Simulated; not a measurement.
# The substitutional impurity Be_Al in Al2O3 (R-3c) at charge −1, part 2 of 2

Wanted: the geometry of Be_Al at charge −1 in Al2O3 (R-3c), and the states that it brings. We take a cell of 80 host atoms with 1 Al taken out and 1 Be put in.

Plane-wave PAW DFT, PBEsol; relaxation and single points of a defect supercell at fixed charge in a uniform background.

So far: The starting structure; Geometry, PBEsol.

**3. Single point**

Level of this step: plane-wave PAW DFT, PBEsol; single point of a charged defect supercell on the structure relaxed with PBEsol; PAW set soft_1.

The relaxed structure is kept and the sampling changed to a 2×2×2 shifted mesh. This run also reports how far each state near the gap is spread.

The sampling is now a 2×2×2 shifted mesh.

File qm1.point/input.yaml:

```yaml
crystal:
  checkpoint: "../qm1.relax.run"
  host: checkpoint
total_charge: -1
basis:
  ecutwfc: 420
  xc_grid: 2
hamiltonian:
  xc: pbesol
  pseudopotentials: { kind: paw, paw: { folder: soft_1 }, xc_functional: pbe }
kpoints:
  mp_grid: { grid: [2, 2, 2], shift: [0.5, 0.5, 0.5] }
scf:
  occupations: { method: fermi_dirac, width: 0.01 }
  max_iter: 100
output:
  forces: true
  eigenvalues: true
  charged_corrections:
    epsilon: [3.29, 3.29, 3.26]
    static_epsilon: [9.66, 9.66, 11.75]
    defect_position: [0.426023, 0.426023, 0.426023]
  eigenstates: { localisation: true }
  populations: true
  band_densities: [{ bands: [v1, v1] }, { bands: [c1, c1] }]
  write_density: true
  write_potential: true
  volumetric_format: npy
checkpoint:
  read: "../qm1.relax.run"
  write: "../qm1.point.run"
  compress: false
  write_wavefunctions: false
  write_every: 100000
```

Started as:

```bash
> dft run input.yaml --threads 4 --pin off --max-ram 7536MiB --backend cpu --events-out ev --progress --plain --runs-dir out
```

Numbers of over 12 decimals in the logs are rounded to 6 here.

Output:

```text
[...]
crystal.checkpoint: the structure is that of <dir>, a `relax` run, at its step 7: its result, under pbesol at a charge of -1 e; 80 atoms read, 0 with a starting moment; crystal.structure_sha256 for this input is
[...]
Crystal: 80 atoms, lattice volume = 684.717 Å³
Basis set: ecut = 420 eV, 13355 PW (Γ), exchange–correlation on 144×144×144 points (8 copies of the dense FFT grid, shifted against one another)
Bands: 272, of which v1, the nominal top of the filled ones, is band 192 counted from 1 (191 counted from 0)
Symmetry: 1 space group operations
[...]
k-points: 4 of 8 (time reversal used)
[...]
SCF iter   6: F=-43385.142350 eV  HF=-43385.142350 eV  |F-HF|=2.35e-9  |Δ(HF+E_count)|=   4.52e-8  Δρ=1.11e-6  dr2=6.61e-9  ethr=2.60e-11  ⟨swp⟩=8.2  Hψ=5368  notcnv=0
SCF 1 converged in 6 iterations: F = -43385.142350 eV  dr2 = 6.61e-9
[...]
SCF converged after 6 iterations
Free energy (F): -43385.142350 eV
[...]
Internal energy: -43385.142350 eV  (E = F + TS)
E sigma→0 (E₀):  -43385.142350 eV
Fermi energy:    10.718121 eV
[...]
--- Forces (eV/Å), atoms counted from 1 ---
  atom   1  Al     0.00188760     0.00085471     0.01359500
  atom   2  Be    -0.00212290     0.00152014    -0.02691024
  [... 15 atoms left out ...]
  atom  18  O     -0.00688288    -0.00333138     0.00694311
  [... 1 atom left out ...]
  atom  20  O     -0.01216693    -0.00733272    -0.00952988
  [... 4 atoms left out ...]
  atom  25  O      0.00083761     0.00040316     0.01422749
  atom  26  O      0.00346220     0.01320098    -0.00911094
  [... 6 atoms left out ...]
  atom  33  Al     0.00482406     0.01107025     0.00372306
  [... 13 atoms left out ...]
  atom  47  O      0.00331302    -0.00559867     0.00356615
  [... 1 atom left out ...]
  atom  49  O      0.01668428    -0.00820506    -0.01326627
  [... 3 atoms left out ...]
  atom  53  Al    -0.01544569     0.00651899     0.01241502
  [... 27 atoms left out ...]
  max |Σ_I F_I| component: 1.51e-5 eV/Å
[...]
F Makov-Payne    = n/a  (the rows are of the electrons' constant alone; dft place-levels tells what screens the charge)
[...]
--- Band table (eV) ---
[...]
[... further k-points left out ...]
--- Löwdin populations: 80 sites ---
  site symbol       q [e]
     0     Al      1.7829
     1     Be      0.3695
  [... 15 atoms left out ...]
    17      O      6.8337
  [... 1 atom left out ...]
    19      O      6.9032
  [... 4 atoms left out ...]
    24      O      6.8338
    25      O      6.9033
  [... 6 atoms left out ...]
    32     Al      1.7693
  [... 13 atoms left out ...]
    46      O      6.8338
  [... 1 atom left out ...]
    48      O      6.9034
  [... 3 atoms left out ...]
    52     Al      1.7692
  [... 27 atoms left out ...]
  spilling = 0.008338 (of n_electrons = 384.000000)
--- Band densities, each state counted as filled ---
  window                                       electrons  max residual (eV)  cut levels
  bands: [v1, v1]                               2.000000             3.5e-9           0
  bands: [c1, c1]                               2.000000             2.6e-4           0
```

The job ended after 81 s (4 threads of Arm Neoverse V1, shared host; peak memory 3.5 GiB; 5.1 min of CPU time).

In the SCF lines HF is the Harris–Foulkes energy and dr2 the Hartree energy of the density residual, in eV; the loop may stop once dr2 is under the threshold and the program's other checks hold. Hψ counts applications of the Hamiltonian.

Under PBEsol at a 2×2×2 shifted mesh the largest force component on this structure is 0.03 eV/Å.

States next to the filling edge at the first k-point, on the run's own zero (eigenstates.tsv). The participation number counts the atoms that a state is spread over, of 80; bands count from 0.

| spin | band | energy (eV) | occupation | participation | largest share on | share |
| --- | --- | --- | --- | --- | --- | --- |
| both | 186 | 7.166 | 2.00 | 33.7 | O6 | 0.07 |
| both | 187 | 7.278 | 2.00 | 43.7 | O68 | 0.04 |
| both | 188 | 7.302 | 2.00 | 36.8 | O6 | 0.07 |
| both | 189 | 7.569 | 2.00 | 10.5 | O18 | 0.17 |
| both | 190 | 7.662 | 2.00 | 8.3 | O47 | 0.20 |
| both | 191 | 7.701 | 2.00 | 8.4 | O25 | 0.20 |
| both | 192 | 13.732 | 0.00 | 79.2 | O76 | 0.01 |
| both | 193 | 15.211 | 0.00 | 78.7 | O76 | 0.02 |
| both | 194 | 15.984 | 0.00 | 8.9 | Be2 | 0.32 |
| both | 195 | 16.251 | 0.00 | 64.1 | Al73 | 0.03 |
| both | 196 | 16.421 | 0.00 | 61.6 | O17 | 0.03 |

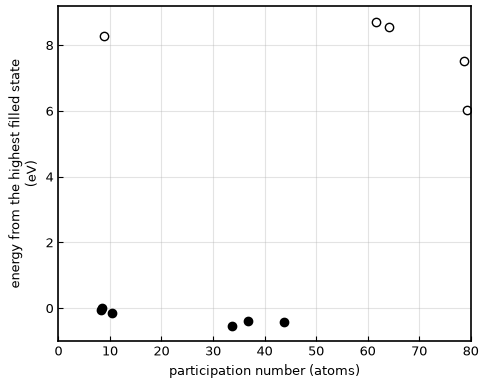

States next to the filling edge at the first k-point: energy against spread. Filled marks are occupied, open marks empty.

Under PBEsol at the first k-point of a 2×2×2 shifted mesh, the highest filled state is spread over 8 of 80 atoms, and the lowest empty one, 6.03 eV above it, is spread over 79 of 80 atoms.

Valence electrons by atom (Löwdin), nearest atoms first, with the excess over far atoms of the same element, which can also hold differences between inequivalent host sites (the log counts sites from 0):

| atom | distance from the centre (Å) | electrons | excess |
| --- | --- | --- | --- |
| Be2 | 0.51 | 0.370 | - |
| O20 | 1.81 | 6.903 | 0.125 |
| O26 | 1.82 | 6.903 | 0.126 |
| O49 | 1.82 | 6.903 | 0.126 |
| O25 | 2.07 | 6.834 | 0.056 |
| O18 | 2.07 | 6.834 | 0.056 |
| O47 | 2.07 | 6.834 | 0.056 |
| Al1 | 2.51 | 1.783 | 0.028 |

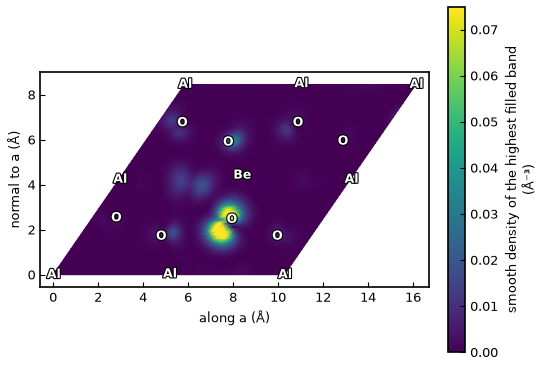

Smooth density of the highest filled band in the ac plane at fractional y = 0.426, through the centre, with atoms of Be and O and Al within 0.45 Å of it.

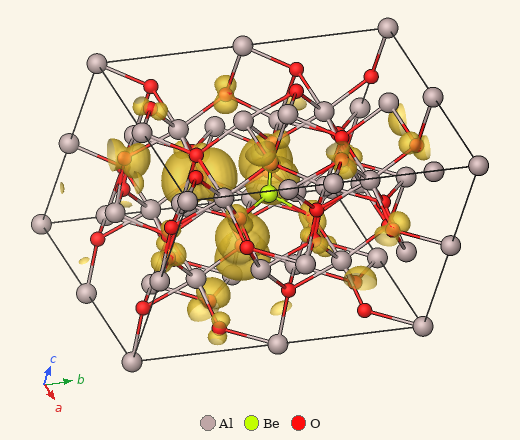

Surface of smooth density of the highest filled band = 0.015 Å⁻³, which holds about 70 % of the integral of its size. Bonds to atoms that aren't drawn are left out.

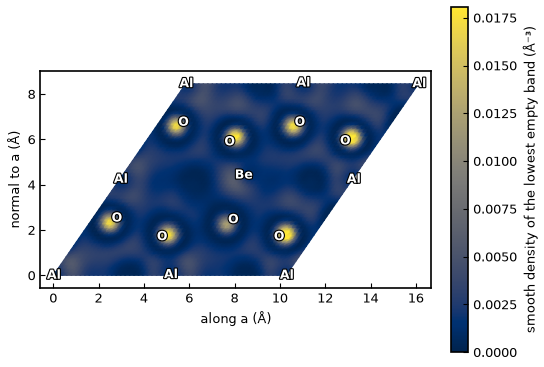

Smooth density of the lowest empty band in the ac plane at fractional y = 0.426, through the centre, with atoms of Be and O and Al within 0.45 Å of it.

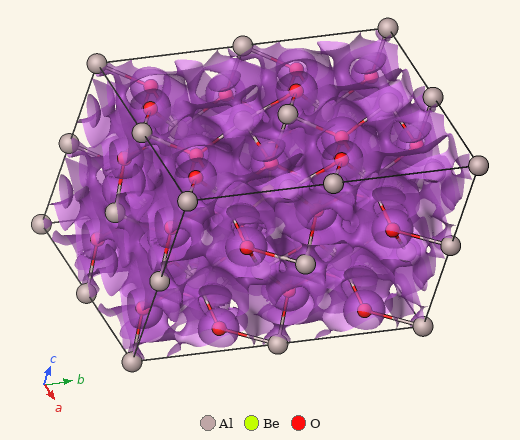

Surface of smooth density of the lowest empty band = 0.0027 Å⁻³, which holds about 70 % of the integral of its size. Bonds to atoms that aren't drawn are left out.

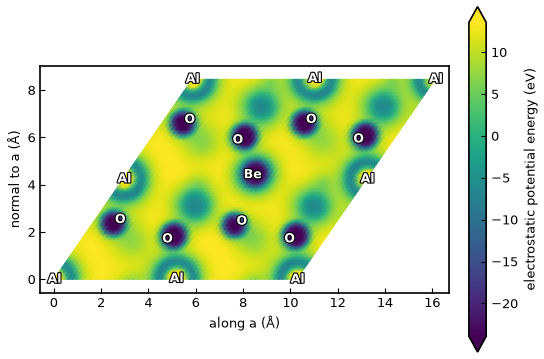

Electrostatic potential energy in the ac plane at fractional y = 0.426, through the centre, with atoms of Be and O and Al within 0.45 Å of it. With pseudopotentials it is smooth inside the atoms' cores, unlike the true potential.

From the caveats of place-levels on the PBEsol run of this state at a 2×2×2 shifted mesh, each cut to its opening words:

- charge −1: it parts from the run at its places by a charge that spreads by about 2.1 Å along one vector (1.4 Å or more is wide), by its potential at epsilon [3.29, 3.29, [...]
- charge −1: its displacements don't fall off away from the defect: farther atoms stand 0.01 Å off the host's places

**4. Outcome**

```yaml
charge: −1
total_moment: none, the run has no spin polarisation
energy_gained_in_the_first_finished_relaxation_of_this_state_as_set_up: 2.52 eV, from the randomly displaced start
largest_displacement_from_the_ideal_sites: 0.51 Å
neighbours_of_be2: O 1.64, O 1.64, O 1.64, O 2.45, O 2.45, O 2.45 Å
move_of_be2_off_its_site: 0.51 Å
highest_filled_state_at_the_first_k_point: spread over 8 of 80 atoms
lowest_empty_state_at_the_first_k_point: 6.03 eV above it, spread over 79 of 80 atoms
```

At charge −1 the cell relaxes by 2.52 eV from its start (a figure that depends in part on that start) in its first finished relaxation; after the last one (PBEsol) atoms stand up to 0.51 Å from the ideal sites; at the first k-point the highest filled state is spread over 8 of 80 atoms and the lowest empty one lies 6.03 eV above it. place-levels (PBEsol) holds charge −1 at 0 μB, and puts (0/−1) at 0.49 eV above the valence top, with a gap of 6.04 eV. The energy fell by 2.519 eV from the randomly displaced start; against the sites as typed, Be2 ends farthest off, by 0.51 Å, once the mean shift is taken out. Against a neutral run at the same places, place-levels reads the difference in charge as wide (2.07 Å where it is widest against the cell, wide from 1.36 Å); the carrier so read can be that of either run. Keep in mind: PBEsol makes the gap too small and tends to spread out bound carriers.

[Logs are printed without paths, hosts, clocks, repeated set-up lines and the standing remarks that a program may print on its own settings, such as how far it seeks lower states.]

[Hosts, paths, dates, database ids (printed as entryN), source tags and the programs' standing remarks are cut or masked in the printed files.]

[A defect's name tells the site on which it was built; relaxed atoms can leave that site.]

[For some hosts the program warned that the k-mesh of the response run may be too coarse for force constants and the static dielectric constant; such warnings are not shown here.]
